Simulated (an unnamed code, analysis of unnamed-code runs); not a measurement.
# Na_Mo (−5) in a 56-atom cell of Na2MoO4 (Fd-3m)

One charge state (−5) of a antisite in Na2MoO4 (Fd-3m), run in a cell of 56 host atoms with 1 Mo taken out and 1 Na put in.

Calculated with the unnamed code; plane-wave PAW DFT, PBEsol; relaxation and single points of a defect supercell at fixed charge in a uniform background.

### Step 1. Set-up

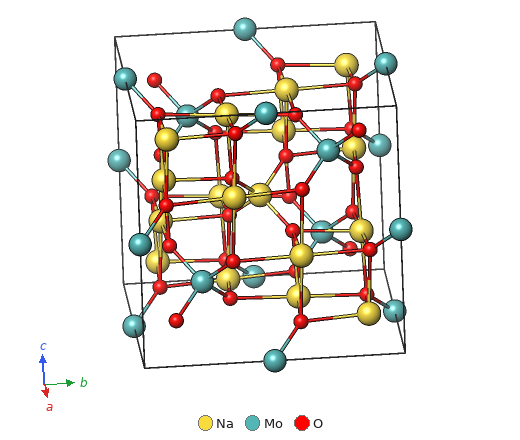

Start, viewed slightly off an axis; sodium yellow, molybdenum teal, oxygen red. Some periodic images of atoms are drawn too.

The cell holds 56 atoms: 17 Na, 7 Mo and 32 O. Cell: a = 9.086 Å, b = 9.086 Å, c = 9.086 Å, α = 90.0°, β = 90.0°, γ = 90.0°. It derives from Na2MoO4 (space group Fd-3m). Nearest the centre at fractional (0.500, 0.500, 0.500): Na20 at 0.00 Å, O30 at 1.77 Å, O39 at 1.77 Å, O36 at 1.77 Å, O49 at 1.77 Å, O26 at 3.74 Å, O27 at 3.74 Å, O25 at 3.74 Å. The cell carries charge −5.

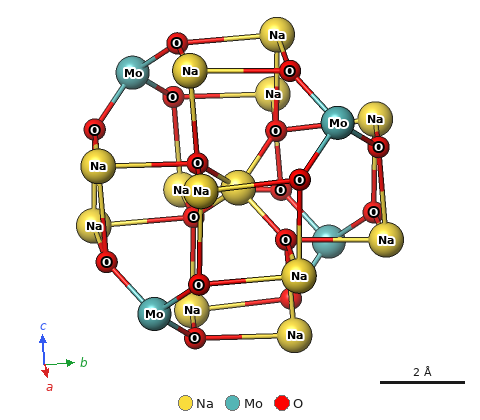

The atoms within 5 Å of the centre.

Known beforehand: the electronic dielectric constant, 2.94, and the static one, 6.43, from a response run on this crystal (DFPT, PBEsol) at that run's own cell.

The cell's shortest repeat is 9.1 Å.

### Step 2. Geometry, PBEsol

Random displacements of about 0.05 Å break the site symmetry at the start, so that the relaxation can reach a distorted minimum if there is one. Forces are taken at the zone centre alone. The cell holds 5 electrons more than the neutral one, with a uniform background that keeps it neutral on the whole.

Contents of qm5.relax_smeared/input.yaml:

```yaml
crystal:
  lattice:
    - [9.08573038, 0.0, 0.0]
    - [0.0, 9.08573038, 0.0]
    - [0.0, 0.0, 9.08573038]
  atoms:
    - { symbol: Na, position: [0.125, 0.125, 0.125] }
    - { symbol: Na, position: [0.125, 0.625, 0.625] }
    - { symbol: Na, position: [0.625, 0.125, 0.625] }
    - { symbol: Na, position: [0.625, 0.625, 0.125] }
    - { symbol: Na, position: [0.125, 0.375, 0.375] }
    - { symbol: Na, position: [0.125, 0.875, 0.875] }
    - { symbol: Na, position: [0.625, 0.375, 0.875] }
    - { symbol: Na, position: [0.625, 0.875, 0.375] }
    - { symbol: Na, position: [0.375, 0.375, 0.125] }
    - { symbol: Na, position: [0.375, 0.875, 0.625] }
    - { symbol: Na, position: [0.875, 0.375, 0.625] }
    - { symbol: Na, position: [0.875, 0.875, 0.125] }
    - { symbol: Na, position: [0.375, 0.125, 0.375] }
    - { symbol: Na, position: [0.375, 0.625, 0.875] }
    - { symbol: Na, position: [0.875, 0.125, 0.875] }
    - { symbol: Na, position: [0.875, 0.625, 0.375] }
    - { symbol: Mo, position: [0.0, 0.0, 0.5] }
    - { symbol: Mo, position: [0.0, 0.5, 0.0] }
    - { symbol: Mo, position: [0.5, 0.0, 0.0] }
    - { symbol: Mo, position: [0.5, 0.5, 0.5] }
    - { symbol: Mo, position: [0.25, 0.25, 0.75] }
    - { symbol: Mo, position: [0.25, 0.75, 0.25] }
    - { symbol: Mo, position: [0.75, 0.25, 0.25] }
    - { symbol: Mo, position: [0.75, 0.75, 0.75] }
    - { symbol: O, position: [0.36275759, 0.36275759, 0.86275759] }
    - { symbol: O, position: [0.36275759, 0.86275759, 0.36275759] }
    - { symbol: O, position: [0.86275759, 0.36275759, 0.36275759] }
    - { symbol: O, position: [0.86275759, 0.86275759, 0.86275759] }
    - { symbol: O, position: [0.38724241, 0.11275759, 0.11275759] }
    - { symbol: O, position: [0.38724241, 0.61275759, 0.61275759] }
    - { symbol: O, position: [0.88724241, 0.11275759, 0.61275759] }
    - { symbol: O, position: [0.88724241, 0.61275759, 0.11275759] }
    - { symbol: O, position: [0.11275759, 0.11275759, 0.38724241] }
    - { symbol: O, position: [0.11275759, 0.61275759, 0.88724241] }
    - { symbol: O, position: [0.61275759, 0.11275759, 0.88724241] }
    - { symbol: O, position: [0.61275759, 0.61275759, 0.38724241] }
    - { symbol: O, position: [0.11275759, 0.38724241, 0.11275759] }
    - { symbol: O, position: [0.11275759, 0.88724241, 0.61275759] }
    - { symbol: O, position: [0.61275759, 0.38724241, 0.61275759] }
    - { symbol: O, position: [0.61275759, 0.88724241, 0.11275759] }
    - { symbol: O, position: [0.13724241, 0.13724241, 0.86275759] }
    - { symbol: O, position: [0.13724241, 0.63724241, 0.36275759] }
    - { symbol: O, position: [0.63724241, 0.13724241, 0.36275759] }
    - { symbol: O, position: [0.63724241, 0.63724241, 0.86275759] }
    - { symbol: O, position: [0.13724241, 0.36275759, 0.63724241] }
    - { symbol: O, position: [0.13724241, 0.86275759, 0.13724241] }
    - { symbol: O, position: [0.63724241, 0.36275759, 0.13724241] }
    - { symbol: O, position: [0.63724241, 0.86275759, 0.63724241] }
    - { symbol: O, position: [0.38724241, 0.38724241, 0.38724241] }
    - { symbol: O, position: [0.38724241, 0.88724241, 0.88724241] }
    - { symbol: O, position: [0.88724241, 0.38724241, 0.88724241] }
    - { symbol: O, position: [0.88724241, 0.88724241, 0.38724241] }
    - { symbol: O, position: [0.36275759, 0.13724241, 0.63724241] }
    - { symbol: O, position: [0.36275759, 0.63724241, 0.13724241] }
    - { symbol: O, position: [0.86275759, 0.13724241, 0.13724241] }
    - { symbol: O, position: [0.86275759, 0.63724241, 0.63724241] }
  supercell: [1, 1, 1]
  defects: [{ substitution: { at: 19, symbol: Na } }]
total_charge: -5
basis:
  ecutwfc: 420
  xc_grid: 2
hamiltonian:
  xc: pbesol
kpoints:
  mp_grid: { grid: [1, 1, 1] }
scf:
  occupations: { method: fermi_dirac, width: 0.01 }
  max_iter: 80
output:
  forces: true
  charged_corrections: { epsilon: 2.94, static_epsilon: 6.43 }
relax:
  f_tol: 0.01
  max_steps: 80
  random_displacement: { amplitude: 0.05, seed: 4204 }
checkpoint:
  write: "../qm5.relax_smeared.run"
  compress: false
  write_wavefunctions: true
  write_every: 100000
```

Run with:

```bash
$ dft run input.yaml --threads 4 --pin off --max-ram 7536MiB --backend cpu --events-out ev --progress --plain --runs-dir out
```

Numbers of over 12 decimals in the logs are rounded to 6 here.

The program printed:

```text
[... repeated set-up lines and file paths are left out, and long positions are rounded to six places ...]
Engine: dft, aarch64-unknown-linux-gnu
Pseudopotentials: kind: paw
Pseudopotential: Na, paw, valence charge 9, recommended cutoff 420 eV (normal), Na.paw
Pseudopotential: Mo, paw, valence charge 14, recommended cutoff 420 eV (normal), Mo.paw
Pseudopotential: O, paw, valence charge 6, recommended cutoff 420 eV (normal), O.paw
Functional definition: PBEsol
  exchange = pbesol_x
  correlation = pbesol_c
Crystal: 56 atoms, lattice volume = 750.032 Å³
Basis set: ecut = 420 eV, 14771 PW (Γ), exchange–correlation on 128×128×128 points (8 copies of the dense FFT grid, shifted against one another)
Bands: 280, of which v1, the nominal top of the filled ones, is band 224 counted from 1 (223 counted from 0)
Symmetry: 1 space group operations
k-points: 1
Non-local potential: Na, projectors of the file, l = 0: 3, l = 1: 2, l = 2: 1
Non-local potential: Mo, projectors of the file, l = 0: 3, l = 1: 2, l = 2: 2, l = 3: 1
Non-local potential: O, projectors of the file, l = 0: 2, l = 1: 2, l = 2: 1
PAW form: soft (Blöchl's): semilocal exchange-correlation on the pseudo side does not see the compensation charge
PAW frozen core: Na, regenerated for the run's functional, and the local potential with it (the file was generated under x = pbe(κ = 0.804, μ = 0.219515), c = pbe(β = 0.066725))
PAW frozen core: Mo, regenerated for the run's functional, and the local potential with it (the file was generated under x = pbe(κ = 0.804, μ = 0.219515), c = pbe(β = 0.066725))
PAW frozen core: O, regenerated for the run's functional, and the local potential with it (the file was generated under x = pbe(κ = 0.804, μ = 0.219515), c = pbe(β = 0.066725))
PAW one-centre angular grid: Na, 110 points (default); XC on 64 Gauss nodes
PAW one-centre angular grid: Mo, 590 points (default); XC on 64 Gauss nodes
PAW one-centre angular grid: O, 110 points (default); XC on 64 Gauss nodes
Initial density: superposition of atomic densities (neutral atoms scaled as one to the charged cell's electrons: chi_scale 0, normalization atom), corrected by the library's trained network
Initial wavefunctions: pseudopotential atomic-orbital guess
Functional: x = pbesol(κ = 0.804, μ = 0.123457), c = pbesol(β = 0.046)
SCF iter   1: F=—  HF=-77310.498796 eV  |F-HF|=—  |Δ(HF+E_count)|=         —  Δρ=4.93e-2  dr2=3.69e1  ethr=1.77e-3  ⟨swp⟩=6.0  Hψ=932  notcnv=0  defer=31
preconditioner: auto → Resta (q_TF=auto, 2.504 Å⁻¹)  ε∞=3.6  [insulator: Δε(μ)=3.047 eV  Ē_g=15.838 eV  σ=0.010 eV  W_gap=1.00  n_scr=202 (ndim 8)  ℏωp=25.7 eV  f_vac=0.050  D(μ)=0.00/eV (n_scr^D=0)  ε∞_Penn≈3.6]
SCF iter   2: F=—  HF=-77307.507926 eV  |F-HF|=—  |Δ(HF+E_count)|=    2.99e0  Δρ=1.34e-1  dr2=3.22e2  ethr=1.77e-3  ⟨swp⟩=3.0  Hψ=511  notcnv=0  defer=48  recentre
SCF iter   3: F=—  HF=-77307.812316 eV  |F-HF|=—  |Δ(HF+E_count)|=   3.04e-1  Δρ=3.93e-2  dr2=2.95e1  ethr=1.77e-3  ⟨swp⟩=2.0  Hψ=437  notcnv=0  defer=41
SCF iter   4: F=—  HF=-77304.018043 eV  |F-HF|=—  |Δ(HF+E_count)|=    3.79e0  Δρ=2.67e-2  dr2=1.69e1  ethr=1.77e-3  ⟨swp⟩=2.0  Hψ=332  notcnv=0  defer=46
SCF iter   5: F=—  HF=-77301.502321 eV  |F-HF|=—  |Δ(HF+E_count)|=    2.52e0  Δρ=1.62e-2  dr2=5.74e0  ethr=1.77e-3  ⟨swp⟩=2.0  Hψ=329  notcnv=0  defer=49
SCF iter   6: F=—  HF=-77301.480408 eV  |F-HF|=—  |Δ(HF+E_count)|=   2.19e-2  Δρ=5.85e-2  dr2=7.34e1  ethr=1.28e-3  ⟨swp⟩=1.0  Hψ=322  notcnv=0  defer=49  recentre
SCF iter   7: F=—  HF=-77301.085177 eV  |F-HF|=—  |Δ(HF+E_count)|=   3.95e-1  Δρ=9.00e-3  dr2=2.37e0  ethr=1.28e-3  ⟨swp⟩=2.0  Hψ=329  notcnv=0  defer=42
SCF iter   8: F=—  HF=-77300.976943 eV  |F-HF|=—  |Δ(HF+E_count)|=   1.08e-1  Δρ=1.09e-2  dr2=2.55e0  ethr=5.29e-4  ⟨swp⟩=2.0  Hψ=337  notcnv=0  defer=42
SCF iter   9: F=—  HF=-77301.234086 eV  |F-HF|=—  |Δ(HF+E_count)|=   2.57e-1  Δρ=6.21e-2  dr2=8.22e1  ethr=5.29e-4  ⟨swp⟩=2.0  Hψ=257  notcnv=0  defer=42  recentre
SCF iter  10: F=—  HF=-77300.894124 eV  |F-HF|=—  |Δ(HF+E_count)|=   3.40e-1  Δρ=2.08e-2  dr2=8.26e0  ethr=5.29e-4  ⟨swp⟩=1.0  Hψ=322  notcnv=0  defer=42
SCF iter  11: F=—  HF=-77300.860380 eV  |F-HF|=—  |Δ(HF+E_count)|=   3.37e-2  Δρ=5.08e-3  dr2=2.92e-1  ethr=5.29e-4  ⟨swp⟩=1.0  Hψ=238  notcnv=0  defer=42
SCF iter  12: F=—  HF=-77300.893310 eV  |F-HF|=—  |Δ(HF+E_count)|=   3.29e-2  Δρ=1.81e-2  dr2=5.93e0  ethr=6.51e-5  ⟨swp⟩=1.0  Hψ=238  notcnv=0  defer=42  recentre
SCF iter  13: F=—  HF=-77301.004551 eV  |F-HF|=—  |Δ(HF+E_count)|=   1.11e-1  Δρ=4.42e-2  dr2=4.14e1  ethr=6.51e-5  ⟨swp⟩=1.0  Hψ=322  notcnv=0  defer=42
SCF iter  14: F=—  HF=-77300.845639 eV  |F-HF|=—  |Δ(HF+E_count)|=   1.59e-1  Δρ=5.00e-3  dr2=1.51e-1  ethr=6.51e-5  ⟨swp⟩=2.0  Hψ=342  notcnv=0  defer=42
SCF iter  15: F=—  HF=-77300.840622 eV  |F-HF|=—  |Δ(HF+E_count)|=   5.02e-3  Δρ=4.57e-3  dr2=3.18e-1  ethr=3.38e-5  ⟨swp⟩=1.0  Hψ=238  notcnv=0  defer=42
SCF iter  16: F=—  HF=-77300.834132 eV  |F-HF|=—  |Δ(HF+E_count)|=   6.49e-3  Δρ=3.68e-3  dr2=2.38e-1  ethr=3.38e-5  ⟨swp⟩=2.0  Hψ=245  notcnv=0  defer=42
SCF iter  17: F=—  HF=-77300.831903 eV  |F-HF|=—  |Δ(HF+E_count)|=   2.23e-3  Δρ=2.53e-3  dr2=8.62e-2  ethr=3.38e-5  ⟨swp⟩=1.0  Hψ=238  notcnv=0  defer=42
SCF iter  18: F=—  HF=-77300.829959 eV  |F-HF|=—  |Δ(HF+E_count)|=   1.94e-3  Δρ=2.41e-3  dr2=1.12e-1  ethr=1.92e-5  ⟨swp⟩=1.0  Hψ=238  notcnv=0  defer=42
SCF iter  19: F=—  HF=-77300.828379 eV  |F-HF|=—  |Δ(HF+E_count)|=   1.58e-3  Δρ=1.81e-3  dr2=6.84e-2  ethr=1.92e-5  ⟨swp⟩=1.0  Hψ=238  notcnv=0  defer=42
SCF iter  20: F=—  HF=-77300.827262 eV  |F-HF|=—  |Δ(HF+E_count)|=   1.12e-3  Δρ=1.08e-3  dr2=1.69e-2  ethr=1.53e-5  ⟨swp⟩=1.0  Hψ=238  notcnv=0  defer=42
SCF iter  21: F=—  HF=-77300.826889 eV  |F-HF|=—  |Δ(HF+E_count)|=   3.73e-4  Δρ=1.05e-3  dr2=2.21e-2  ethr=3.78e-6  ⟨swp⟩=1.0  Hψ=238  notcnv=0  defer=42
SCF iter  22: F=—  HF=-77300.826495 eV  |F-HF|=—  |Δ(HF+E_count)|=   3.94e-4  Δρ=5.20e-4  dr2=4.10e-3  ethr=3.78e-6  ⟨swp⟩=1.0  Hψ=238  notcnv=0  defer=42
SCF iter  23: F=—  HF=-77300.826417 eV  |F-HF|=—  |Δ(HF+E_count)|=   7.76e-5  Δρ=1.78e-4  dr2=4.81e-4  ethr=9.15e-7  ⟨swp⟩=1.0  Hψ=238  notcnv=0  defer=42
SCF iter  24: F=—  HF=-77300.832683 eV  |F-HF|=—  |Δ(HF+E_count)|=   6.27e-3  Δρ=1.52e-4  dr2=3.83e-4  ethr=1.07e-7  ⟨swp⟩=2.0  Hψ=456  notcnv=0  defer=42
SCF iter  25: F=—  HF=-77300.832682 eV  |F-HF|=—  |Δ(HF+E_count)|=   1.67e-6  Δρ=9.20e-5  dr2=1.41e-4  ethr=8.55e-8  ⟨swp⟩=1.0  Hψ=238  notcnv=0  defer=42
SCF iter  26: F=—  HF=-77300.832680 eV  |F-HF|=—  |Δ(HF+E_count)|=   1.67e-6  Δρ=3.61e-5  dr2=1.49e-5  ethr=3.16e-8  ⟨swp⟩=1.0  Hψ=238  notcnv=0  defer=42
SCF iter  27: F=—  HF=-77300.832680 eV  |F-HF|=—  |Δ(HF+E_count)|=   3.45e-7  Δρ=2.60e-5  dr2=8.61e-6  ethr=3.32e-9  ⟨swp⟩=1.0  Hψ=238  notcnv=0  defer=42
SCF iter  28: F=—  HF=-77300.832680 eV  |F-HF|=—  |Δ(HF+E_count)|=   1.30e-7  Δρ=1.72e-5  dr2=3.96e-6  ethr=1.92e-9  ⟨swp⟩=1.0  Hψ=238  notcnv=0  defer=42
SCF iter  29: F=-77300.832677 eV  HF=-77300.832679 eV  |F-HF|=2.15e-6  |Δ(HF+E_count)|=   1.05e-7  Δρ=1.36e-5  dr2=2.34e-6  ethr=5.58e-10  ⟨swp⟩=3.0  Hψ=704  notcnv=0
SCF 1 converged in 29 iterations: F = -77300.832677 eV  dr2 = 2.34e-6
  greatest PAW one-centre occupation: 1.005 electrons in one spin orbital (limit 2), on the Na atom at site 19 (counted from 0), in its partial waves of l = 1
relax step   1: F+E_penalty+E_count = -77300.83267725 eV  Δ(F+E_penalty+E_count) = +0.000e0 eV  max|allowed force component| = 4.761e0 eV/Å  Δτ_max = 0.0000 Å  (29 SCF iters, dr2 threshold 2.50e-6 eV, accepted)
[... the SCF cycles and remarks between the steps are left out from here to the last step ...]
relax step   2: F+E_penalty+E_count = -77305.55056456 eV  Δ(F+E_penalty+E_count) = -4.718e0 eV  max|allowed force component| = 2.917e0 eV/Å  Δτ_max = 0.1716 Å  (21 SCF iters, dr2 threshold 1.00e-4 eV, accepted)
relax step   3: F+E_penalty+E_count = -77307.79695944 eV  Δ(F+E_penalty+E_count) = -2.246e0 eV  max|allowed force component| = 8.533e-1 eV/Å  Δτ_max = 0.1927 Å  (10 SCF iters, dr2 threshold 1.00e-4 eV, accepted)
relax step   4: F+E_penalty+E_count = -77308.17634900 eV  Δ(F+E_penalty+E_count) = -3.794e-1 eV  max|allowed force component| = 1.752e-1 eV/Å  Δτ_max = 0.1305 Å  (8 SCF iters, dr2 threshold 6.23e-5 eV, accepted)
relax step   5: F+E_penalty+E_count = -77308.19898367 eV  Δ(F+E_penalty+E_count) = -2.263e-2 eV  max|allowed force component| = 1.948e-2 eV/Å  Δτ_max = 0.0361 Å  (8 SCF iters, dr2 threshold 1.92e-6 eV, accepted)
SCF iter   1: F=—  HF=-77308.201254 eV  |F-HF|=—  |Δ(HF+E_count)|=         —  Δρ=6.45e-4  dr2=2.18e-3  ethr=8.63e-6  ⟨swp⟩=5.0  Hψ=576  notcnv=0  defer=42
SCF iter   2: F=—  HF=-77308.200879 eV  |F-HF|=—  |Δ(HF+E_count)|=   3.75e-4  Δρ=3.79e-4  dr2=6.56e-4  ethr=4.87e-7  ⟨swp⟩=2.0  Hψ=332  notcnv=0  defer=42
SCF iter   3: F=—  HF=-77308.200759 eV  |F-HF|=—  |Δ(HF+E_count)|=   1.20e-4  Δρ=2.16e-4  dr2=3.35e-4  ethr=1.47e-7  ⟨swp⟩=2.0  Hψ=364  notcnv=0  defer=42
SCF iter   4: F=—  HF=-77308.200703 eV  |F-HF|=—  |Δ(HF+E_count)|=   5.51e-5  Δρ=8.00e-5  dr2=5.75e-5  ethr=7.47e-8  ⟨swp⟩=2.0  Hψ=338  notcnv=0  defer=42
SCF iter   5: F=—  HF=-77308.199559 eV  |F-HF|=—  |Δ(HF+E_count)|=   1.14e-3  Δρ=3.05e-5  dr2=6.18e-6  ethr=1.28e-8  ⟨swp⟩=2.0  Hψ=455  notcnv=0  defer=42
SCF iter   6: F=—  HF=-77308.199561 eV  |F-HF|=—  |Δ(HF+E_count)|=   1.43e-6  Δρ=1.34e-5  dr2=1.32e-6  ethr=1.38e-9  ⟨swp⟩=2.0  Hψ=338  notcnv=0  defer=42
SCF iter   7: F=—  HF=-77308.199561 eV  |F-HF|=—  |Δ(HF+E_count)|=   3.28e-7  Δρ=1.00e-5  dr2=1.07e-6  ethr=2.95e-10  ⟨swp⟩=2.0  Hψ=365  notcnv=0  defer=42
SCF iter   8: F=-77308.199561 eV  HF=-77308.199561 eV  |F-HF|=3.76e-8  |Δ(HF+E_count)|=   9.51e-8  Δρ=3.20e-6  dr2=8.91e-8  ethr=2.23e-11  ⟨swp⟩=2.0  Hψ=846  notcnv=0
SCF 6 converged in 8 iterations: F = -77308.199561 eV  dr2 = 8.91e-8
relax step   6: F+E_penalty+E_count = -77308.19956087 eV  Δ(F+E_penalty+E_count) = -5.772e-4 eV  max|allowed force component| = 2.678e-3 eV/Å  Δτ_max = 0.0082 Å  (8 SCF iters, accepted)
NSCF: frozen V_eff on 1 k-points
the band table was solved once a step of the walk had ended and its energy, with any forces and stress, was formed, with the checks that follow a solve (1074 applications of the Hamiltonian). They found nothing against the state; [...]
SCF converged after 8 iterations
Free energy (F): -77308.199561 eV
Harris-Foulkes:  -77308.199561 eV  (|F-HF|=3.76e-8)
Internal energy: -77308.199561 eV  (E = F + TS)
E sigma→0 (E₀):  -77308.199561 eV
Fermi energy:    7.449667 eV
--- Per-component energies (eV) ---
  E_band       = -5548.187648
  E_kinetic    = 10773.781155
  E_local      = -42078.693944  (includes V_loc(G=0)·N_el)
  E_nonlocal   = 4537.381617
  E_hartree    = 14751.396741
  E_xc         = -4292.132483
  E_vxc        = -5474.293241  (∫ρ·V_xc dr)
  E_paw        = -31184.393952  (= ΣΔE_a)
  E_vpaw       = -2809.234588  (= ΣTr[D̂ρ^β])
  E_aug_tail   = 0.079250  (compensation charges beyond the density's cutoff)
  E_ewald      = -29819.142046
  E_core_change = 3.524102  (= ΣΔE_core)
  E_smearing   = -0.000000  (= −TS)
  E_closure    = -0.000000  (closes the sum)
  E_deformation_potential = -68.363858  (in the stress; not in F)
  Σ components = -77308.199561   (vs F -77308.199561, Δ=0.00e0)
--- Forces (eV/Å), atoms counted from 1 ---
  atom   1  Na    -0.00043891    -0.00110143    -0.00132483
  atom   2  Na    -0.00062104     0.00020180     0.00028280
  [... 17 atoms left out ...]
  atom  20  Na     0.00022305    -0.00051219     0.00069837
  [... 4 atoms left out ...]
  atom  25  O     -0.00001018     0.00033681    -0.00074793
  atom  26  O     -0.00045052    -0.00133070    -0.00116475
  atom  27  O     -0.00176012    -0.00066068    -0.00044916
  [... 2 atoms left out ...]
  atom  30  O     -0.00000717     0.00006162     0.00005174
  [... 5 atoms left out ...]
  atom  36  O     -0.00032648    -0.00074886     0.00043915
  [... 2 atoms left out ...]
  atom  39  O     -0.00032247     0.00009725     0.00039537
  [... 8 atoms left out ...]
  atom  48  O      0.00058420    -0.00149311    -0.00001118
  atom  49  O     -0.00003773    -0.00015965     0.00090321
  [... 6 atoms left out ...]
  atom  56  O     -0.00114833     0.00002479     0.00038716
  max |Σ_I F_I| component: 6.88e-6 eV/Å
--- Charged-cell corrections in eV (Makov–Payne, q = -5.000 e, ε = 6.430) ---
  F (periodic)     = -77308.199561  (uncorrected; the corrections below are reported, never added to it)
  E_corr1          = +8.741699  (monopole, q²α_M/2εL)
  F Makov-Payne    = -77299.457861  (F + E_corr1; no measured alignment; for a localised charge, not one spread in a band: unchecked)
  no potential alignment in this run, which stands beside a crystal: run the host's input off dft write-host-input, and read the two finished runs by dft place-levels (neither reads a slab, a wire or a sheet, whose cell leaves a vacuum)
--- Band table (eV) ---
  k-point 0: bands = ["-56.9141", "-56.9141", "-56.9139", "-56.9138", [... 272 left out ...] "13.8758", "13.8760", "14.1601", "14.3400"]
--- Relaxed structure (6 steps of the walk, 6 accepted, 0 SCFs on fresh bases) ---
  F+E_penalty+E_count = -77308.19956087 eV   max|allowed force component| = 2.678e-3 eV/Å
  atoms:
    - { symbol: Na, position: [0.131826, 0.132063, 0.131018] }
    - { symbol: Na, position: [0.131849, 0.621208, 0.620061] }
    [... 17 atoms left out ...]
    - { symbol: Na, position: [0.500219, 0.500422, 0.499108] }
    [... 4 atoms left out ...]
    - { symbol: O, position: [0.354808, 0.354944, 0.873974] }
    - { symbol: O, position: [0.354702, 0.875195, 0.353811] }
    - { symbol: O, position: [0.875024, 0.354912, 0.353754] }
    [... 2 atoms left out ...]
    - { symbol: O, position: [0.358299, 0.642229, 0.641093] }
    [... 5 atoms left out ...]
    - { symbol: O, position: [0.642113, 0.642421, 0.357259] }
    [... 2 atoms left out ...]
    - { symbol: O, position: [0.642169, 0.358505, 0.640993] }
    [... 8 atoms left out ...]
    - { symbol: O, position: [0.645636, 0.875149, 0.644712] }
    - { symbol: O, position: [0.358343, 0.358496, 0.357168] }
    [... 6 atoms left out ...]
    - { symbol: O, position: [0.874971, 0.645804, 0.644674] }
```

Elapsed: 34 s, on 4 threads of Arm Neoverse V2, shared host; peak memory 1 GiB.

[end of part 1 of 2]

[Logs are printed without paths, hosts, clocks, repeated set-up lines and the standing remarks that a program may print on its own settings, such as how far it seeks lower states.]

[Hosts, paths, dates, database ids (printed as entryN), source tags and the programs' standing remarks are cut or masked in the printed files.]

[A defect's name tells the site on which it was built; relaxed atoms can leave that site.]

[For some hosts the program warned that the k-mesh of the response run may be too coarse for force constants and the static dielectric constant; such warnings are not shown here.]
